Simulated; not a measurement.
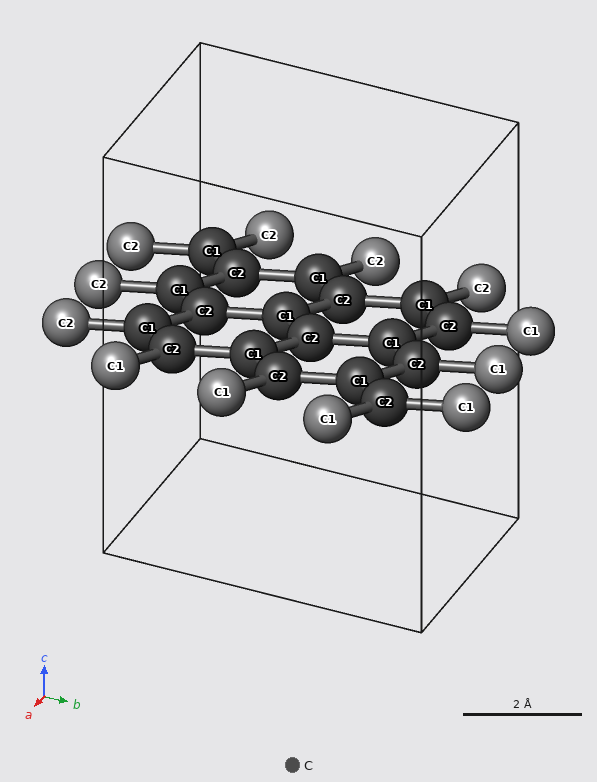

The structure as given in the input (ball-and-stick view of the 3 × 3 repeat of the cell, with the vacuum cut short, seen slightly off an axis; neighbours outside the cell are drawn fainter; atoms are numbered from 1 in the order of the input).

**Single-point calculation, with input and output: C**

The run: single-point calculation of C (slab, 2 atoms in the cell). Method and program: DFT, HSE06, dispersion d3bj, plane waves, PAW, no spin polarisation (unnamed code).

The structure derives from a Materials Project entry. Figures and captions count atoms from 1; the log counts them from 0 in places.

The input
```yaml
crystal:
  lattice:
    - [2.4656963727, -7.7607e-06, 0.0]
    - [1.2328554414, 2.1353515081, 0.0]
    - [0.0, 0.0, 26.0015393195]
  atoms:
    - { symbol: C, position: [0.1656234898, 0.1656234898, 0.5000002658] }
    - { symbol: C, position: [0.4989568488, 0.4989568488, 0.4999997342] }
  periodic: [true, true, false]
basis:
  ecutwfc: "400 eV"
kpoints:
  mp_grid: { grid: [12, 12, 1] }
hamiltonian:
  xc: hse06
  dispersion: d3bj
scf:
  occupations: { method: methfessel_paxton, width: 0.05 }
  initial_density: { chi_scale: 0.1 }
output:
  forces: true
  eigenvalues: true
  stress: true
```

Hardware: 1 thread of an x86-64 CPU, shared host.

Command:
```bash
dft run input.yaml --threads 1 --pin off --max-ram 3072MiB --backend cpu --events-out ev --progress --plain --runs-dir out
```

Log
```
Warning: the atoms were moved onto the symmetric positions of the space group found under crystal.symmetry.tolerance 1.0e-5 (fractional; no operation is sought that the atoms, as they stand in a round, miss by more than twice it, and no atom is moved by as much as it), and the run uses the moved positions. Before a round's move an operation carried an atom to 1.38e-5 Å from where it should land, the largest such distance. Atom 0 (counting from 0) moved farthest, by 6.91e-6 Å; the longest move in fractions of the cell, of whichever atom, is 0.02 of the tolerance, in 1 round. To run the atoms as typed, lower crystal.symmetry.tolerance until the operations that they miss are no longer found, or set crystal.symmetry.detect: false (a key that needs symmetry detection or time reversal refuses this as the deck is read). The positions used, in the order of the run's atom list: position: [0.16562350263333334, 0.16562350263333334, 0.5]; position: [0.4989568359666667, 0.4989568359666667, 0.5]; The lattice was moved too: crystal.lattice misses the space group found at crystal.symmetry.tolerance 1.0e-5 in a digit that the deck types, which is why this is a warning: making the lattice exact moves one of its numbers by a whole unit of that number's last typed decimal, or more. The operation that it misses by the most changes a squared length by the fraction 5.00e-7. The run uses the lattice that is a stretch of the typed one, with no rotation, onto the one that keeps every operation to a double's rounding (on a very oblique basis the stretch itself rounds by more); the deck's lattice vector that moved farthest moved by 3.56e-7 Å. To run the lattice as typed, set crystal.symmetry.detect: false, as for the atoms. crystal.lattice made exact, in Å and degrees: [[2.465696194687151, -8.069055070432042e-6, 0.0], [1.2328550853502511, 2.1353515080861585, 0.0], [0.0, 0.0, 26.0015393195]]. Pasted over the deck's crystal.lattice, beside positions in fractional coordinates, it runs the same cell (given as lengths and angles, that cell in the form's own orientation, a rigid turn of the misfit's size from the one run here, for which a checkpoint.post_process_only pass over this run's state can be refused: where this run relaxes nothing, give such a pass this deck's own crystal.lattice, as typed; behind a relaxation, as crystal.lattice, the state's own cell, identity.cell in its checkpoint.json), and a matrix so pasted ends this notice, except on a very skew basis of the lattice, where the rounding of the pasted numbers themselves can read as a misfit: the cell is then moved again, and that move is told again. The lattice as run is in this notice's lattice.as_run_ang field (Run.prep()["deck_notices"] in Python, the deck_notice line of an events file, deck_notices of dft run --dry-run=json, or deck_notices in record.json in the deck's checkpoint.write directory).
Warning: basis.ecutwfc = 400 eV is below the records' recommended 420 eV, and the density's cutoff is lower with it unless basis.ecutrho_ratio is high enough to keep the records' density cutoff: compare with a run at a higher cutoff
Warning: output.stress: scf.convergence.dr2_threshold = 1e-7 eV (the SCF's general default) is looser than the 2e-10 eV advised for a printed stress (1e-10 eV for each atom of the cell: 2). What an SCF threshold leaves in a stress goes as its square root, and in the free energy as the threshold itself, and one threshold admits the most on a small cell: of the crystals measured, under no hybrid functional and no lock of the moments, on runs that ended without the residual-converged pass, on stresses that held no estimate of that error, the worst erred by over 100 MPa in a component at 1e-7 eV an atom and by under 5 at 1e-10. Set scf.convergence.dr2_threshold to 2e-10 eV or tighter. The threshold is an SCF's pass mark: one that does not reach it within its budget of iterations ends unconverged, or closes short of it on a stop that the run arms, and scf.convergence.dr2_threshold's page says what that costs each kind of run
Warning: output.stress: scf.exx.energy_threshold = 1e-6 eV is looser than the 2e-8 eV advised for a stress under a hybrid functional (1e-8 eV for each atom of the cell: 2). Every SCF of the exchange loop can meet its threshold on dr2 while the loop round them stops early: no threshold on dr2 bounds what that leaves in the stress. Set scf.exx.energy_threshold to 2e-8 eV or tighter. The threshold is the loop's pass mark: a loop that does not reach it within its budget of cycles ends unconverged, and scf.exx.energy_threshold's page has the law
Engine: dft, x86_64-unknown-linux-gnu
Pseudopotentials: kind: paw
Pseudopotential: C, paw, valence charge 4, recommended cutoff 420 eV (normal), C.paw
Functional definition: HSE06
  parameter a = 0.25
  parameter omega = 0.11/bohr
  exchange = pbe_x - a*pbe_x_sr(omega) + a*exact_x_sr(omega)
  correlation = pbe_c
Crystal: 2 atoms, lattice volume = 136.902 Å³
Basis set: ecut = 400 eV, 2395 PW (Γ), exchange–correlation on 36×36×360 points (8 copies of the dense FFT grid, shifted against one another)
Bands: 8, of which v1, the nominal top of the filled ones, is band 4 counted from 1 (3 counted from 0)
Symmetry: 24 space group operations
Space group: P6/mmm (ITA 191), of the structure as read, at distance tolerance 5.2e-5 Å
k-points: 19 of 144
Non-local potential: C, projectors of the file, l = 0: 2, l = 1: 2, l = 2: 1
PAW form: soft (Blöchl's): semilocal exchange-correlation on the pseudo side does not see the compensation charge
PAW frozen core: C, regenerated for the run's functional, and the local potential with it (the file was generated under x = pbe(κ = 0.804, μ = 0.2195149727645171), c = pbe(β = 0.06672455060314922))
PAW one-centre angular grid: C, 110 points (default); XC on 64 Gauss nodes
Initial density: superposition of atomic densities (chi_scale 0.1, normalization cell)
Initial wavefunctions: pseudopotential atomic-orbital guess
Functional: x = pbe(κ = 0.804, μ = 0.2195149727645171), c = pbe(β = 0.06672455060314922), warm-up for x = pbe(κ = 0.804, μ = 0.2195149727645171) + 0.25 (exact − pbe) at short range (hse, ω = 0.20786987370883472 Å⁻¹), c = pbe(β = 0.06672455060314922); HSE06 as pw.x's `hse` composes it (authors' and Libxc's form: `xc: wpbeh`)
iter 1 solved again at ethr=3.37e-2 eV; its pass at ethr=1.00e-1 eV (dr2=2.69e0 eV) is discarded
SCF iter   1: F=—  HF=-503.123032 eV  |F-HF|=—  |Δ(HF+E_count)|=         —  Δρ=4.65e-2  dr2=2.71e0  ethr=3.37e-2  ⟨swp⟩=4.2  Hψ=908  notcnv=0
preconditioner: auto → none  [metal: Δε(μ)=0.000 eV  Ē_g=18.837 eV  σ=0.050 eV  W_gap=0.00  n_scr=14 (ndim 8)  ℏωp=9.0 eV  f_vac=0.817  D(μ)=0.94/eV (n_scr^D=8)  sad-step TF]
SCF iter   2: F=—  HF=-502.387743 eV  |F-HF|=—  |Δ(HF+E_count)|=   7.35e-1  S|Δr|=    0.00e0  Δρ=2.34e-2  dr2=8.65e-1  ethr=3.37e-2  ⟨swp⟩=2.5  Hψ=316  notcnv=0  defer=2
iter 3 solved again at ethr=1.23e-4 eV; its pass at ethr=1.08e-2 eV (dr2=9.85e-3 eV) is discarded
SCF iter   3: F=—  HF=-502.015873 eV  |F-HF|=—  |Δ(HF+E_count)|=   3.72e-1  S|Δr|=    0.00e0  Δρ=3.08e-3  dr2=9.87e-3  ethr=1.23e-4  ⟨swp⟩=3.8  Hψ=909  notcnv=0  defer=56
SCF iter   4: F=—  HF=-502.014043 eV  |F-HF|=—  |Δ(HF+E_count)|=   1.83e-3  S|Δr|=    0.00e0  Δρ=3.54e-4  dr2=1.06e-4  ethr=1.23e-4  ⟨swp⟩=3.7  Hψ=389  notcnv=0  defer=47
SCF iter   5: F=—  HF=-502.014134 eV  |F-HF|=—  |Δ(HF+E_count)|=   9.07e-5  S|Δr|=    0.00e0  Δρ=5.67e-5  dr2=2.61e-6  ethr=1.32e-6  ⟨swp⟩=5.1  Hψ=499  notcnv=0  defer=24
SCF iter   6: F=—  HF=-502.014133 eV  |F-HF|=—  |Δ(HF+E_count)|=   2.24e-7  S|Δr|=    0.00e0  Δρ=6.23e-6  dr2=3.19e-8  ethr=3.26e-8  ⟨swp⟩=3.7  Hψ=341  notcnv=0  defer=12
SCF iter   7: F=-502.014133 eV  HF=-502.014133 eV  |F-HF|=2.44e-12  |Δ(HF+E_count)|=   1.28e-8  S|Δr|=    0.00e0  Δρ=7.87e-7  dr2=2.24e-10  ethr=3.99e-10  ⟨swp⟩=4.1  Hψ=362  notcnv=0  defer=7
SCF 1 converged in 7 iterations: F = -502.014133 eV  dr2 = 2.24e-10
  greatest PAW one-centre occupation: 0.672 electrons in one spin orbital (limit 2), on the C atom at site 1 (counted from 0), in its partial waves of l = 0
Initial density: handed on by an earlier stage of this run
Initial wavefunctions: those handed on with the density
Functional: x = pbe(κ = 0.804, μ = 0.2195149727645171) + 0.25 (exact − pbe) at short range (hse, ω = 0.20786987370883472 Å⁻¹), c = pbe(β = 0.06672455060314922); HSE06 as pw.x's `hse` composes it (authors' and Libxc's form: `xc: wpbeh`)
Exchange kernel: α = 0.2500, screened, ω = 0.2079 Å⁻¹, Wigner–Seitz truncation, v(0) = 1046.9141 eV·Å³, q-mesh 12×12×1, nearest image of the exchange supercell L = 26.00 Å, pair-density grid 15×15×180, without the augmentation charges, whose exchange is taken in its separable form by FFT convolution over the k-point mesh (the finest that the files' search goes to), smooth part of the exact exchange by density-matrix convolution
Frozen-core exchange: fock
iter 1 solved again at ethr=7.23e-5 eV; its pass at ethr=1.00e-1 eV (dr2=5.78e-3 eV) is discarded
SCF iter   1: F=—  HF=-502.016487 eV  |F-HF|=—  |Δ(HF+E_count)|=         —  Δρ=3.00e-3  dr2=6.59e-3  ethr=7.23e-5  ⟨swp⟩=10.3  Hψ=1020  notcnv=1
preconditioner: auto → none  [metal: Δε(μ)=0.000 eV  Ē_g=17.885 eV  σ=0.050 eV  W_gap=0.00  n_scr=14 (ndim 8)  ℏωp=9.0 eV  f_vac=0.834  D(μ)=0.94/eV (n_scr^D=8)]
SCF iter   2: F=—  HF=-502.013880 eV  |F-HF|=—  |Δ(HF+E_count)|=   2.61e-3  S|Δr|=    0.00e0  Δρ=1.16e-3  dr2=7.05e-4  ethr=7.23e-5  ⟨swp⟩=3.2  Hψ=283  notcnv=0  defer=2
SCF iter   3: F=—  HF=-502.015182 eV  |F-HF|=—  |Δ(HF+E_count)|=   1.30e-3  S|Δr|=    0.00e0  Δρ=3.67e-4  dr2=5.40e-5  ethr=8.06e-6  ⟨swp⟩=3.1  Hψ=279  notcnv=0  defer=2
SCF iter   4: F=—  HF=-502.015161 eV  |F-HF|=—  |Δ(HF+E_count)|=   2.01e-5  S|Δr|=    0.00e0  Δρ=8.65e-5  dr2=4.00e-6  ethr=6.61e-7  ⟨swp⟩=2.1  Hψ=232  notcnv=0  defer=1
SCF iter   5: F=-502.015161 eV  HF=-502.015161 eV  |F-HF|=2.05e-8  |Δ(HF+E_count)|=   7.76e-7  S|Δr|=    0.00e0  Δρ=6.44e-6  dr2=1.48e-6  ethr=3.56e-8  ⟨swp⟩=3.8  Hψ=391  notcnv=0  defer=7
SCF 2 stopped early in 5 iterations: F = -502.015161 eV  dr2 = 1.48e-6
  greatest PAW one-centre occupation: 0.675 electrons in one spin orbital (limit 2), on the C atom at site 1 (counted from 0), in its partial waves of l = 0
hybrid outer 1: dexx = +1.778e-3 eV, tail = 1.24e-5 eV
Exchange kernel: α = 0.2500, screened, ω = 0.2079 Å⁻¹, Wigner–Seitz truncation, v(0) = 1046.9141 eV·Å³, q-mesh 12×12×1, nearest image of the exchange supercell L = 26.00 Å, pair-density grid 15×15×180, without the augmentation charges, whose exchange is taken in its separable form by FFT convolution over the k-point mesh (the finest that the files' search goes to), smooth part of the exact exchange by density-matrix convolution
Frozen-core exchange: fock
SCF iter   1: F=—  HF=-502.015250 eV  |F-HF|=—  |Δ(HF+E_count)|=         —  Δρ=3.10e-5  dr2=3.92e-7  ethr=7.77e-7  ⟨swp⟩=8.1  Hψ=570  notcnv=1
preconditioner: auto → none  [metal: Δε(μ)=0.000 eV  Ē_g=17.993 eV  σ=0.050 eV  W_gap=0.00  n_scr=14 (ndim 8)  ℏωp=9.0 eV  f_vac=0.834  D(μ)=0.94/eV (n_scr^D=8)]
SCF iter   2: F=—  HF=-502.015250 eV  |F-HF|=—  |Δ(HF+E_count)|=   5.29e-8  S|Δr|=    0.00e0  Δρ=5.35e-6  dr2=2.53e-8  ethr=4.45e-9  ⟨swp⟩=3.1  Hψ=294  notcnv=0
SCF iter   3: F=-502.015250 eV  HF=-502.015250 eV  |F-HF|=3.18e-10  |Δ(HF+E_count)|=   2.36e-7  S|Δr|=    0.00e0  Δρ=1.56e-6  dr2=1.75e-9  ethr=1.30e-10  ⟨swp⟩=4.6  Hψ=494  notcnv=0  defer=9
SCF 3 converged in 3 iterations: F = -502.015250 eV  dr2 = 1.75e-9
  Residual-converged pass: ⟨swp⟩=3.6  Hψ=313  notcnv=0  max |occ|·‖R‖ = 2.3e-6 eV (tolerance 2.4e-6 eV)  dr2=1.74e-9  dr2_onsite=2.06e-11  max |Δocc| = 4.2e-13
```

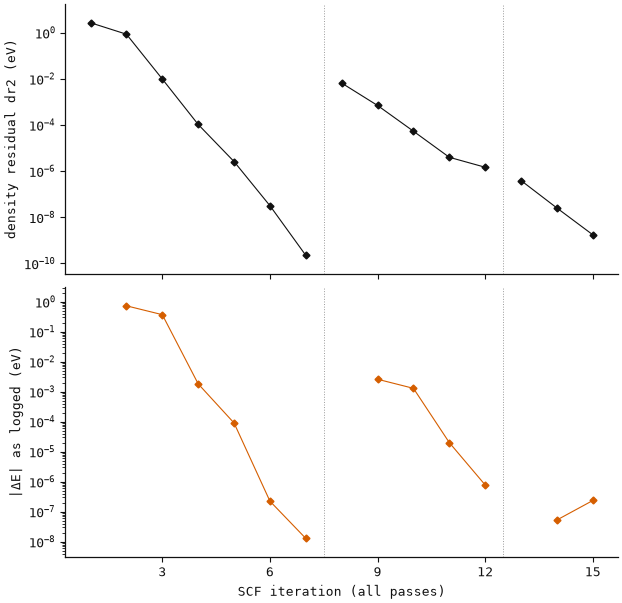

Convergence of the self-consistent field: density residual dr2 and size of the energy change against the SCF iteration. The run starts with a semilocal functional; after that each stretch between dotted lines is one SCF of the hybrid functional between two exact rebuilds of the exchange operator by the outer loop. Early passes are stopped at a loose threshold. The passes take 7, 5 and 3 iterations.

```
hybrid outer 2: dexx = +3.533e-7 eV, tail = 8.80e-9 eV, Δε = 3.05e-3 eV (about 8.61e-5 eV left of the loop's levels)
hybrid SCF converged: 2 outer / 8 inner (+7 warm-up), last move |dexx| = 3.53e-7 eV, tail = 8.80e-9 eV
Stability not checked: this state was not tested for a lower state beside it, because the functional holds exact exchange (a hybrid, or Hartree-Fock), whose exchange loop this test does not read (fock_operator; see scf.lower_state_search)
Free energy (F): -502.015250 eV
Frozen-core exchange: fock
Harris-Foulkes:  -502.015250 eV  (|F-HF|=3.18e-10)
Internal energy: -502.014858 eV  (E = F + TS)
E sigma→0 (E₀):  -502.015152 eV
Entropy (-TS):   -0.000392 eV (-0.196 meV/atom)
Fermi energy:    -4.326990 eV
Step filling:    the computed levels leave a gap of 0.0000 eV = 0.0 smearing widths at the electron count; against every level under it full and every level over it empty, smearing changes F+E_penalty+E_count by -0.392 meV and its σ→0 estimate by -0.294 meV
--- Per-component energies (eV) ---
  E_band       = -119.531022
  E_kinetic    = 181.008256
  E_local      = -6746.587445  (includes V_loc(G=0)·N_el)
  E_nonlocal   = 53.486271
  E_hartree    = 3267.949941
  E_xc         = -77.589663
  E_vxc        = -95.093285  (∫ρ·V_xc dr)
  E_exx        = -17.937196  (= α·E_x^exact, valence–valence)
  E_paw        = -198.825477  (= ΣΔE_a)
  E_vpaw       = -12.370570  (= ΣTr[D̂ρ^β])
  E_aug_tail   = 0.000026  (compensation charges beyond the density's cutoff)
  E_ewald      = 3036.657747
  E_disp       = -0.142882  (pairwise vdW)
  E_core_change = -0.034436  (= ΣΔE_core)
  E_smearing   = -0.000392  (= −TS)
  E_closure    = -0.000000  (closes the sum)
  Σ components = -502.015250   (vs F -502.015250, Δ=-2.84e-13)
--- Forces (eV/Å), atoms counted from 1 ---
  atom   1  C      0.00000000    -0.00000000     0.00000000
  atom   2  C     -0.00000000     0.00000000     0.00000000
  max |Σ_I F_I| component: 2.31e-16 eV/Å
--- 2D stress c σ (N/m, compression-positive) ---
       -2.911363      -0.000000       0.000000
       -0.000000      -2.911363       0.000000
        0.000000       0.000000       0.000000
  P = ½ c Tr σ = -2.9114 N/m
--- Band table (eV; the first three rows and the last of 19) ---
  k-point 0: bands = ["-26.3962", "-13.1939", "-8.3607", "-8.3607", "-0.8231", "-0.1394", "0.3815", "0.6029"]
  k-point 1: bands = ["-26.2175", "-12.9741", "-9.0637", "-8.7219", "-0.5981", "0.0877", "0.6098", "0.8306"]
  k-point 2: bands = ["-25.6832", "-12.3183", "-10.8458", "-9.5752", "0.0768", "0.7682", "1.2949", "1.5131"]
  k-point 18: bands = ["-18.8592", "-18.8592", "-16.4554", "-4.3270", "-4.3270", "6.7748", "9.2621", "9.2621"]
  the weakly bound empty levels are not read free of the cell's end (exact_exchange)
```

Summary

```tsv
quantity	value
outcome	converged
electrons treated	8
free energy	−502.0153 eV
Fermi energy	−4.327 eV
gap on the k-point mesh	none (metallic)
largest force (length of the vector)	under 0.001 eV/Å
wall time	51 s
peak memory	2.1 GiB
```

Notes

Settings chosen away from the usual ones: scf.initial_density.chi_scale set to 0.1; scf.occupations.method set to methfessel_paxton (from gaussian); scf.occupations.width set to 0.05 (from 0.1); basis.ecutwfc set to 400 eV (from 420). These settings are looser than, or depart from, a standard set-up, so the numbers are not reference values for this system. Warnings of the run: the cutoff is below the recommended one; the exchange loop's threshold is looser than advised for the stress; the SCF threshold is looser than advised for the printed stress; the structure was made exactly symmetric.
